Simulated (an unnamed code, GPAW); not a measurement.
**Polarisability and absorbance of two-dimensional GaS (model structure)**

Aim: how much light one layer of GaS (model structure) absorbs, and at which energies. The cell was made here by substitution or stacking, whether or not such a phase is known. The cell is first relaxed with the unnamed code.

Method: DFT, revPBE, plane-wave PAW (GPAW data sets), scalar-relativistic, RPA, optical limit, in GPAW 26.7.0.

## (1) The structure

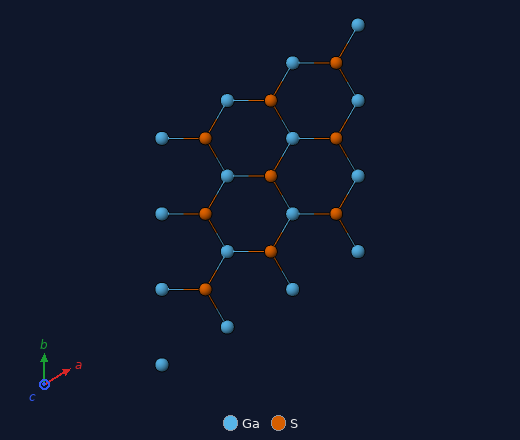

The cell as given, from above (gallium blue, sulfur orange). 3×3×1 cells are drawn. Some periodic images of atoms are drawn too.

The cell holds 4 atoms: 2 Ga and 2 S. Its edges and angles: a = 3.564 Å, b = 3.564 Å, c = 32.760 Å, α = 90.0°, β = 90.0°, γ = 60.0°. All Se replaced by S in a single layer of GaSe. Vacuum lies along c. The height across the vacuum is the one that the program set for its solve, not the one typed.

## (2) Relaxation

Spectra hang on bond lengths, so the cell is first brought to its minimum.

This step: DFT, revPBE, plane-wave PAW, default files, scalar-relativistic, relaxation (unnamed code).

input.yaml

```yaml
crystal:
  lattice:
    - [3.563637401, -5.8e-09, 0.0]
    - [1.7818187055, 3.0862005163, 0.0]
    - [0.0, 0.0, 20.74487116]
  atoms:
    - { symbol: Ga, position: [0.0, 0.0, 0.444567385] }
    - { symbol: Ga, position: [0.0, 0.0, 0.555432615] }
    - { symbol: S, position: [0.6666666667, 0.6666666667, 0.60798278] }
    - { symbol: S, position: [0.6666666667, 0.6666666667, 0.39201722] }
  periodic: [true, true, false]
kpoints:
  mp_grid: { grid: [7, 7, 1] }
scf:
  occupations: { method: fermi_dirac, width: 0.05 }
hamiltonian:
  xc: revpbe
output:
  forces: true
  stress: true
  write_density: true
  write_potential: true
  elf: true
  volumetric_format: npy
relax:
  f_tol: 0.02
  max_steps: 50
  cell: {}
```

Command:

```bash
> dft run input.yaml --threads 1 --pin off --max-ram 4096MiB --backend cpu --events-out ev --progress --plain --runs-dir out
```

Numbers of over 12 decimals in the logs are rounded to 6 here.

What it wrote:

```text
Warning: crystal.periodic: the lattice vector that does not repeat stood 0.000° off the slab's normal, 20.745 Å along it as the deck builds it. The run solves the slab on a vector along the normal, 32.760 Å long, with every atom where it was (on the deck's vector they left 16.26 Å outside them, and the widest stretch free of ions among them is 2.30 Å). A fractional position that the run reports is one of the run's ce [...]
crystal.periodic: the lattice vector that does not repeat stood 0.000° off the slab's normal, 20.745 Å along it as the deck builds it. The run solves the slab on a vector along the normal, 32.760 Å long, with every atom where it was (on the deck's vector they left 16.26 Å outside them, and the widest stretch free of ions among them is 2.30 Å). A fractional position that the run reports is one of the run's cell, which [...]
Engine: dft, aarch64-unknown-linux-gnu
Pseudopotentials: kind: paw
Pseudopotential: Ga, paw, valence charge 13, recommended cutoff 420 eV (normal), Ga.paw
Pseudopotential: S, paw, valence charge 6, recommended cutoff 420 eV (normal), S.paw
Functional definition: revPBE
  parameter kappa = 1.245
  parameter beta = 0.066725
  exchange = pbe_x(kappa = kappa, mu = beta*pi^2/3)
  correlation = pbe_c(beta = beta)
Crystal: 4 atoms, lattice volume = 360.302 Å³
Basis set: ecut = 420 eV, 6955 PW (Γ), exchange–correlation on 48×48×450 points (8 copies of the dense FFT grid, shifted against one another)
Bands: 23, of which v1, the nominal top of the filled ones, is band 19 counted from 1 (18 counted from 0)
Symmetry: 12 space group operations
Space group: P-6m2 (ITA 187), of the structure as read, at distance tolerance 7.1e-5 Å
k-points: 8 of 49 (time reversal used)
Non-local potential: Ga, projectors of the file, l = 0: 2, l = 1: 2, l = 2: 3, l = 3: 1
Non-local potential: S, projectors of the file, l = 0: 2, l = 1: 2, l = 2: 2
PAW form: soft (Blöchl's): semilocal exchange-correlation on the pseudo side does not see the compensation charge
PAW frozen core: Ga, regenerated for the run's functional, and the local potential with it (the file was generated under x = pbe(κ = 0.804, μ = 0.219515), c = pbe(β = 0.066725))
PAW frozen core: S, regenerated for the run's functional, and the local potential with it (the file was generated under x = pbe(κ = 0.804, μ = 0.219515), c = pbe(β = 0.066725))
PAW one-centre angular grid: Ga, 590 points (default); XC on 64 Gauss nodes
PAW one-centre angular grid: S, 110 points (default); XC on 64 Gauss nodes
Initial density: superposition of atomic densities (neutral atoms: chi_scale 0, normalization atom), corrected by the library's trained network
Initial wavefunctions: pseudopotential atomic-orbital guess
Functional: x = revpbe(κ = 1.245, μ = 0.219515), c = pbe(β = 0.066725)
SCF iter   1: F=—  HF=-9385.617885 eV  |F-HF|=—  |Δ(HF+E_count)|=         —  Δρ=1.16e-3  dr2=3.82e-3  ethr=1.77e-3  ⟨swp⟩=10.4  Hψ=1268  notcnv=0
preconditioner: auto → Resta (q_TF=auto, 1.875 Å⁻¹)  ε∞=1.7  [insulator: Δε(μ)=2.582 eV  Ē_g=14.328 eV  σ=0.050 eV  W_gap=1.00  n_scr=18 (ndim 8)  ℏωp=12.1 eV  f_vac=0.750  D(μ)=0.00/eV (n_scr^D=0)  ε∞_Penn≈1.7  vacuum switching on, ρ_ref=1.5e-2 e/Å³]
SCF iter   2: F=—  HF=-9385.617740 eV  |F-HF|=—  |Δ(HF+E_count)|=   1.45e-4  Δρ=4.86e-4  dr2=8.19e-4  ethr=1.01e-5  ⟨swp⟩=3.5  Hψ=583  notcnv=0
SCF iter   3: F=—  HF=-9385.617992 eV  |F-HF|=—  |Δ(HF+E_count)|=   2.52e-4  Δρ=2.40e-4  dr2=1.88e-4  ethr=2.16e-6  ⟨swp⟩=2.0  Hψ=336  notcnv=0
SCF iter   4: F=—  HF=-9385.618169 eV  |F-HF|=—  |Δ(HF+E_count)|=   1.77e-4  Δρ=4.39e-5  dr2=2.18e-5  ethr=4.94e-7  ⟨swp⟩=3.6  Hψ=389  notcnv=0
SCF iter   5: F=—  HF=-9385.618152 eV  |F-HF|=—  |Δ(HF+E_count)|=   1.75e-5  Δρ=1.63e-5  dr2=1.35e-6  ethr=5.74e-8  ⟨swp⟩=3.1  Hψ=385  notcnv=0
SCF iter   6: F=—  HF=-9385.618153 eV  |F-HF|=—  |Δ(HF+E_count)|=   1.26e-6  Δρ=6.22e-6  dr2=1.04e-7  ethr=3.56e-9  ⟨swp⟩=3.0  Hψ=451  notcnv=0
SCF iter   7: F=-9385.618154 eV  HF=-9385.618154 eV  |F-HF|=3.52e-8  |Δ(HF+E_count)|=   6.08e-7  Δρ=1.10e-6  dr2=4.35e-9  ethr=2.63e-10  ⟨swp⟩=13.0  Hψ=1753  notcnv=0
SCF 1 converged in 7 iterations: F = -9385.618154 eV  dr2 = 4.35e-9
  greatest PAW one-centre occupation: 0.994 electrons in one spin orbital (limit 2), on the Ga atom at site 1 (counted from 0), in its partial waves of l = 2
relax step   1: F+E_penalty+E_count = -9385.61815375 eV  Δ(F+E_penalty+E_count) = +0.000e0 eV  max|allowed force component| = 1.231e0 eV/Å  Δτ_max = 0.0000 Å  P = +3.814 N/m  Ω = 360.302 Å³  fix = [c, alpha, beta]  reactions: c +0.000 N/m  (7 SCF iters, dr2 threshold 1.00e-7 eV, accepted)
Crystal: 4 atoms, lattice volume = 371.773 Å³
Basis set: ecut = 420 eV, 7165 PW (Γ), exchange–correlation on 48×48×450 points (8 copies of the dense FFT grid, shifted against one another)
Initial density: handed on by an earlier stage of this run
Initial wavefunctions: those handed on with the density
iter 1 solved again at ethr=5.68e-5 eV; its pass at ethr=3.10e-3 eV (dr2=2.16e-2 eV) is discarded
SCF iter   1: F=—  HF=-9385.796482 eV  |F-HF|=—  |Δ(HF+E_count)|=         —  Δρ=3.18e-3  dr2=2.25e-2  ethr=5.68e-5  ⟨swp⟩=2.1  Hψ=1433  notcnv=0
preconditioner: auto → Resta (q_TF=auto, 1.866 Å⁻¹)  ε∞=1.7  [insulator: Δε(μ)=2.556 eV  Ē_g=14.143 eV  σ=0.050 eV  W_gap=1.00  n_scr=18 (ndim 8)  ℏωp=11.9 eV  f_vac=0.748  D(μ)=0.00/eV (n_scr^D=0)  ε∞_Penn≈1.7  vacuum switching on, ρ_ref=1.5e-2 e/Å³]
SCF iter   2: F=—  HF=-9385.795451 eV  |F-HF|=—  |Δ(HF+E_count)|=   1.03e-3  Δρ=1.50e-3  dr2=4.87e-3  ethr=5.68e-5  ⟨swp⟩=2.8  Hψ=322  notcnv=0
SCF iter   3: F=—  HF=-9385.795839 eV  |F-HF|=—  |Δ(HF+E_count)|=   3.88e-4  Δρ=7.64e-4  dr2=1.57e-3  ethr=1.28e-5  ⟨swp⟩=3.1  Hψ=345  notcnv=0
SCF iter   4: F=—  HF=-9385.796008 eV  |F-HF|=—  |Δ(HF+E_count)|=   1.69e-4  Δρ=1.31e-4  dr2=6.12e-5  ethr=4.12e-6  ⟨swp⟩=3.2  Hψ=371  notcnv=0
SCF iter   5: F=—  HF=-9385.796058 eV  |F-HF|=—  |Δ(HF+E_count)|=   5.02e-5  Δρ=5.70e-5  dr2=8.41e-6  ethr=1.61e-7  ⟨swp⟩=3.1  Hψ=424  notcnv=0
SCF iter   6: F=—  HF=-9385.796063 eV  |F-HF|=—  |Δ(HF+E_count)|=   4.75e-6  Δρ=1.76e-5  dr2=9.21e-7  ethr=2.21e-8  ⟨swp⟩=2.6  Hψ=392  notcnv=0
SCF iter   7: F=-9385.796064 eV  HF=-9385.796064 eV  |F-HF|=8.92e-8  |Δ(HF+E_count)|=   1.36e-6  Δρ=3.46e-6  dr2=5.62e-8  ethr=1.05e-9  ⟨swp⟩=13.1  Hψ=1886  notcnv=0
SCF 2 converged in 7 iterations: F = -9385.796064 eV  dr2 = 5.62e-8
  greatest PAW one-centre occupation: 0.995 electrons in one spin orbital (limit 2), on the Ga atom at site 0 (counted from 0), in its partial waves of l = 2
[...]
SCF iter   5: F=—  HF=-9385.820980 eV  |F-HF|=—  |Δ(HF+E_count)|=   8.61e-5  Δρ=3.32e-5  dr2=3.06e-6  ethr=1.09e-7  ⟨swp⟩=3.1  Hψ=411  notcnv=0
SCF iter   6: F=-9385.820982 eV  HF=-9385.820982 eV  |F-HF|=3.77e-7  |Δ(HF+E_count)|=   1.68e-6  Δρ=1.15e-5  dr2=3.90e-7  ethr=1.05e-9  ⟨swp⟩=11.9  Hψ=2071  notcnv=0
SCF 3 converged in 6 iterations: F = -9385.820982 eV  dr2 = 3.90e-7
  greatest PAW one-centre occupation: 0.995 electrons in one spin orbital (limit 2), on the Ga atom at site 1 (counted from 0), in its partial waves of l = 2
relax step   3: F+E_penalty+E_count = -9385.82098250 eV  Δ(F+E_penalty+E_count) = -2.492e-2 eV  max|allowed force component| = 1.214e-1 eV/Å  Δτ_max = 0.0414 Å  P = -0.105 N/m  Ω = 382.343 Å³  energy of the carried Pulay correction = -1.139e-3 eV  fix = [c, alpha, beta]  reactions: c +0.000 N/m  (6 SCF iters, dr2 threshold 4.00e-7 eV, accepted)
[...]
relax step   4: F+E_penalty+E_count = -9385.82102334 eV  Δ(F+E_penalty+E_count) = -4.084e-5 eV  max|allowed force component| = 1.158e-1 eV/Å  Δτ_max = 0.0103 Å  P = -0.193 N/m  Ω = 380.579 Å³  energy of the carried Pulay correction = -1.050e-3 eV  fix = [c, alpha, beta]  (5 SCF iters, dr2 threshold 4.00e-7 eV, rejected (line search))
[...]
relax step   5: F+E_penalty+E_count = -9385.82187834 eV  Δ(F+E_penalty+E_count) = -8.958e-4 eV  max|allowed force component| = 2.958e-2 eV/Å  Δτ_max = 0.0052 Å  P = -0.142 N/m  Ω = 381.953 Å³  energy of the carried Pulay correction = -1.119e-3 eV  fix = [c, alpha, beta]  reactions: c +0.000 N/m  (9 SCF iters, accepted)
[...]
relax step   6: F+E_penalty+E_count = -9385.82216501 eV  Δ(F+E_penalty+E_count) = -2.867e-4 eV  max|allowed force component| = 4.022e-4 eV/Å  Δτ_max = 0.0026 Å  P = -0.012 N/m  Ω = 380.887 Å³  energy of the carried Pulay correction = -1.065e-3 eV  fix = [c, alpha, beta]  reactions: c +0.000 N/m  (5 SCF iters, dr2 threshold 5.47e-8 eV, accepted)
Basis set: ecut = 420 eV, 7405 PW (Γ), exchange–correlation on 50×50×450 points (8 copies of the dense FFT grid, shifted against one another)
Initial wavefunctions: pseudopotential atomic-orbital guess (no wavefunctions were taken with the density)
iter 1 solved again at ethr=6.33e-7 eV; its pass at ethr=3.10e-3 eV (dr2=2.40e-4 eV) is discarded
SCF iter   1: F=—  HF=-9385.808507 eV  |F-HF|=—  |Δ(HF+E_count)|=         —  Δρ=2.88e-4  dr2=1.32e-5  ethr=6.33e-7  ⟨swp⟩=4.5  Hψ=1948  notcnv=0
preconditioner: auto → Resta (q_TF=auto, 1.858 Å⁻¹)  ε∞=1.7  [insulator: Δε(μ)=2.247 eV  Ē_g=14.005 eV  σ=0.050 eV  W_gap=1.00  n_scr=18 (ndim 8)  ℏωp=11.7 eV  f_vac=0.747  D(μ)=0.00/eV (n_scr^D=0)  ε∞_Penn≈1.7  vacuum switching on, ρ_ref=1.4e-2 e/Å³]
SCF iter   2: F=—  HF=-9385.818443 eV  |F-HF|=—  |Δ(HF+E_count)|=   9.94e-3  Δρ=1.46e-4  dr2=6.91e-6  ethr=3.46e-8  ⟨swp⟩=3.2  Hψ=404  notcnv=0
SCF iter   3: F=—  HF=-9385.821768 eV  |F-HF|=—  |Δ(HF+E_count)|=   3.32e-3  Δρ=6.93e-5  dr2=1.85e-6  ethr=1.82e-8  ⟨swp⟩=4.0  Hψ=415  notcnv=0
SCF iter   4: F=—  HF=-9385.823033 eV  |F-HF|=—  |Δ(HF+E_count)|=   1.26e-3  Δρ=1.83e-5  dr2=1.40e-7  ethr=4.86e-9  ⟨swp⟩=3.8  Hψ=394  notcnv=0
SCF iter   5: F=—  HF=-9385.823191 eV  |F-HF|=—  |Δ(HF+E_count)|=   1.58e-4  Δρ=2.08e-6  dr2=9.59e-9  ethr=3.68e-10  ⟨swp⟩=3.4  Hψ=372  notcnv=0
SCF iter   6: F=—  HF=-9385.823196 eV  |F-HF|=—  |Δ(HF+E_count)|=   4.99e-6  Δρ=6.46e-7  dr2=1.26e-9  ethr=2.52e-11  ⟨swp⟩=3.4  Hψ=398  notcnv=0
SCF iter   7: F=—  HF=-9385.823196 eV  |F-HF|=—  |Δ(HF+E_count)|=   3.88e-8  Δρ=2.11e-7  dr2=2.63e-10  ethr=3.33e-12  ⟨swp⟩=2.9  Hψ=438  notcnv=0
SCF iter   8: F=-9385.823196 eV  HF=-9385.823196 eV  |F-HF|=1.28e-8  |Δ(HF+E_count)|=   6.08e-8  Δρ=6.11e-8  dr2=1.31e-11  ethr=1.00e-12  ⟨swp⟩=9.0  Hψ=1478  notcnv=0
SCF 7 converged in 8 iterations: F = -9385.823196 eV  dr2 = 1.31e-11
relax step   7: F+E_penalty+E_count = -9385.82319596 eV  Δ(F+E_penalty+E_count) = -1.031e-3 eV  max|allowed force component| = 3.304e-4 eV/Å  Δτ_max = 0.0000 Å  P = -0.013 N/m  Ω = 380.887 Å³  fix = [c, alpha, beta]  reactions: c +0.000 N/m  stress off target by 1.31e-2 N/m on what of the cell is left free  SCF on the basis re-selected at this cell (its energy is not comparable with the rows above)  (8 SCF iters)
basis re-selected at this cell: Δ(F+E_penalty+E_count) = -1.031e-3 eV, ΔP = -0.001 N/m vs the last step (what re-selecting the basis moved, of the pressure what is left beyond the Pulay correction that the steps carried, after the strain that the cell walked since its last selection, with what the two solves' SCF thresholds leave and, on support functions, any second-order correction that the steps lacked; it is no measure of the basis error at this ecutwfc). The dense FFT grid was sized anew with the basis: this SCF ran on 25×25×225 points, the steps before it on 24×24×225, so part of this shift can come from that change (see relax.cell in the input reference). [rest of the remark cut]
WARN: The output density's exchange-correlation potential varies sharply where the density is thin. Do not read a vacuum level from v_tot or v_xc, or from such a field of the output density. On a cell that repeats whose density bears no net charge and no dipole along the vacuum's axis use v_es (v_loc + v_h of the components); under efield.dipole_correction with no amplitude use v_es + v_field, which holds any externa [...]
SCF converged after 8 iterations
Free energy (F): -9385.823196 eV
Harris-Foulkes:  -9385.823196 eV  (|F-HF|=1.28e-8)
Internal energy: -9385.823196 eV  (E = F + TS)
E sigma→0 (E₀):  -9385.823196 eV
Fermi energy:    -4.967009 eV
--- Per-component energies (eV) ---
  E_band       = -605.128146
  E_kinetic    = 441.339054
  E_local      = -74079.639062  (includes V_loc(G=0)·N_el)
  E_nonlocal   = 906.867601
  E_hartree    = 36623.516052
  E_xc         = -330.872007
  E_vxc        = -287.795001  (∫ρ·V_xc dr)
  E_paw        = -5192.298390  (= ΣΔE_a)
  E_vpaw       = -832.932457  (= ΣTr[D̂ρ^β])
  E_aug_tail   = -0.000207  (compensation charges beyond the density's cutoff)
  E_ewald      = 32245.497529
  E_core_change = -0.233767  (= ΣΔE_core)
  E_smearing   = -0.000000  (= −TS)
  E_closure    = -0.000000  (closes the sum)
  Σ components = -9385.823196   (vs F -9385.823196, Δ=0.00e0)
--- Forces (eV/Å), atoms counted from 1 ---
  atom   1  Ga    -0.00000000    -0.00000000    -0.00033037
  atom   2  Ga    -0.00000000    -0.00000000     0.00033037
  atom   3  S      0.00000000     0.00000000     0.00012861
  atom   4  S      0.00000000     0.00000000    -0.00012861
  max |Σ_I F_I| component: 2.08e-17 eV/Å
--- 2D stress c σ (N/m, compression-positive) ---
       -0.013122       0.000000       0.000000
        0.000000      -0.013122       0.000000
        0.000000       0.000000       0.000000
  P = ½ c Tr σ = -0.0131 N/m
--- Band table (eV; the first three rows and the last of 8) ---
  k-point 0: bands = [... 15 lower, -7.1284, -7.0349, -7.0349, -6.2338, -3.8913, -2.7672, -0.9733, -0.9733]
  k-point 1: bands = [... 15 lower, -8.0020, -7.4053, -7.2816, -6.1409, -3.0789, -2.2687, -1.3132, -0.6517]
  k-point 2: bands = [... 15 lower, -8.3133, -7.9267, -7.7546, -6.3823, -3.2036, -2.9688, -0.7944, -0.7913]
  k-point 7: bands = [... 15 lower, -9.5650, -8.5296, -7.7516, -7.2695, -3.1614, -2.5000, -1.2449, -0.2127]
--- Relaxed structure (6 steps of the walk, 5 accepted, 1 SCFs on fresh bases) ---
  F+E_penalty+E_count = -9385.82319596 eV   max|allowed force component| = 3.304e-4 eV/Å   (the final SCF, on the basis selected at the relaxed cell)
  cell:  # Å, volume = 380.8871 Å³
    - [3.664026, -5.949765112786256e-9, 0.0]
    - [1.832013, 3.173139, 0.0]
    - [0.0, 0.0, 32.760355]
  atoms:
    - { symbol: Ga, position: [1.3877787804583273e-17, 4.6259292691637804e-17, 0.278613] }
    - { symbol: Ga, position: [1.3877787804583273e-17, 4.6259292691637804e-17, 0.354618] }
    - { symbol: S, position: [0.666667, 0.666667, 0.387605] }
    - { symbol: S, position: [0.666667, 0.666667, 0.245626] }
```

Run time: 40 s. Hardware: 1 thread of Arm Neoverse V2, shared host; peak memory 0.47 GiB.

With the open boundary the program solves in a cell lengthened to 32.8 Å along the normal; volumes below are of that cell.

The steps of the relaxation:

```csv
step,energy less that of the first step (eV),largest force component (eV/Å),volume (Å³)
1,0.0000,1.2315,360.30
2,-0.1779,0.3146,371.77
3,-0.2028,0.1214,382.34
4,-0.2029,0.1158,380.58
5,-0.2037,0.0296,381.95
6,-0.2040,0.0004,380.89
7*,-0.2050,0.0003,380.89
```

Relaxation steps marked * repeat the geometry before them on a plane-wave basis chosen anew for their cell, so energy and pressure can jump there. Relaxation step 4 was tried and not accepted.

Forces are held to the 12 operations that the run works with; a distortion that breaks them can't arise in this run.

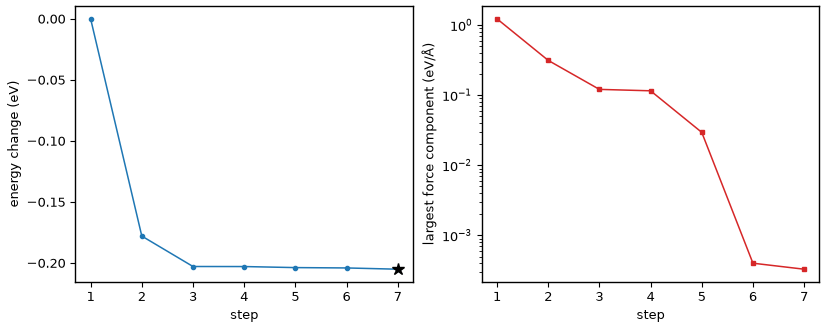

Energy and largest force along the relaxation. Stars mark steps on a basis chosen anew.

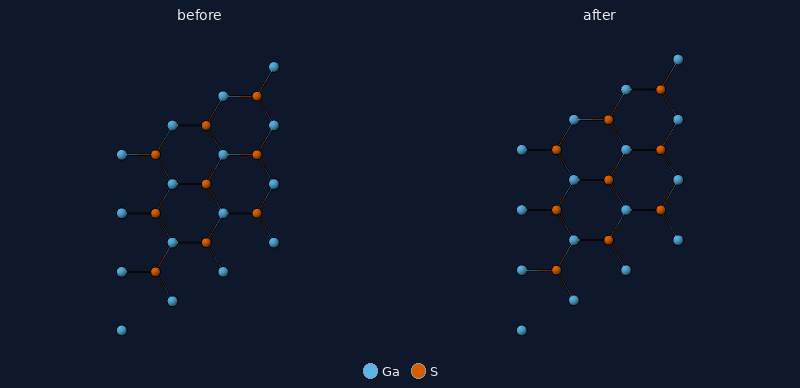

The structure before and after the relaxation, drawn at the same scale.

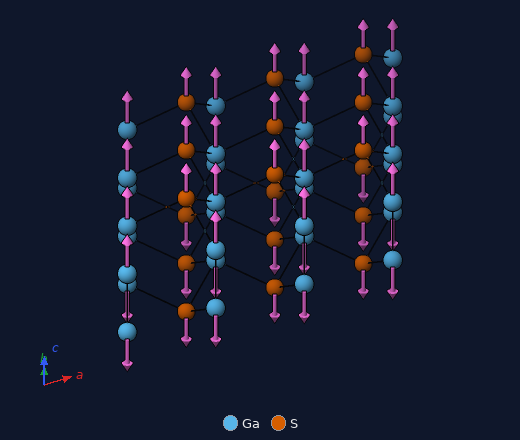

Displacements in the relaxation, exaggerated, measured against the changing cell; the longest in the cell stands for 0.10 Å. 3×3×1 cells are drawn. Some periodic images of atoms are drawn too.

```csv
cell as run,before,after,change
a (Å),3.564,3.664,+2.8 %
b (Å),3.564,3.664,+2.8 %
```

The atoms that moved most (Å, along periodic axes as changes of fractional coordinates times the final cell, across vacuum about the mean position):

```csv
atom,dx,dy,dz,length
Ga1,0.000,0.000,-0.095,0.095
Ga2,0.000,0.000,0.095,0.095
S3,0.000,0.000,0.086,0.086
S4,0.000,0.000,-0.086,0.086
```

The relaxed structure:

```
Ga S
1.0
     3.66403    0.00000    0.00000
     1.83201    3.17314    0.00000
     0.00000    0.00000   32.76036
Ga S
2 2
Direct
  0.00000 0.00000 0.27861
  0.00000 0.00000 0.35462
  0.66667 0.66667 0.38761
  0.66667 0.66667 0.24563
```

The relaxation ends with a largest force component of 3.3e-4 eV/Å.

[end of part 1 of 2]

[Machine, clock and banner lines and Python warnings are left out of the logs.]

[Logs are printed without paths, hosts, clocks, repeated set-up lines and the standing remarks that a program may print on its own settings, such as how far it seeks lower states.]

[Hosts, paths, dates, database ids (printed as entryN), source tags and the programs' standing remarks are cut or masked in the printed files.]
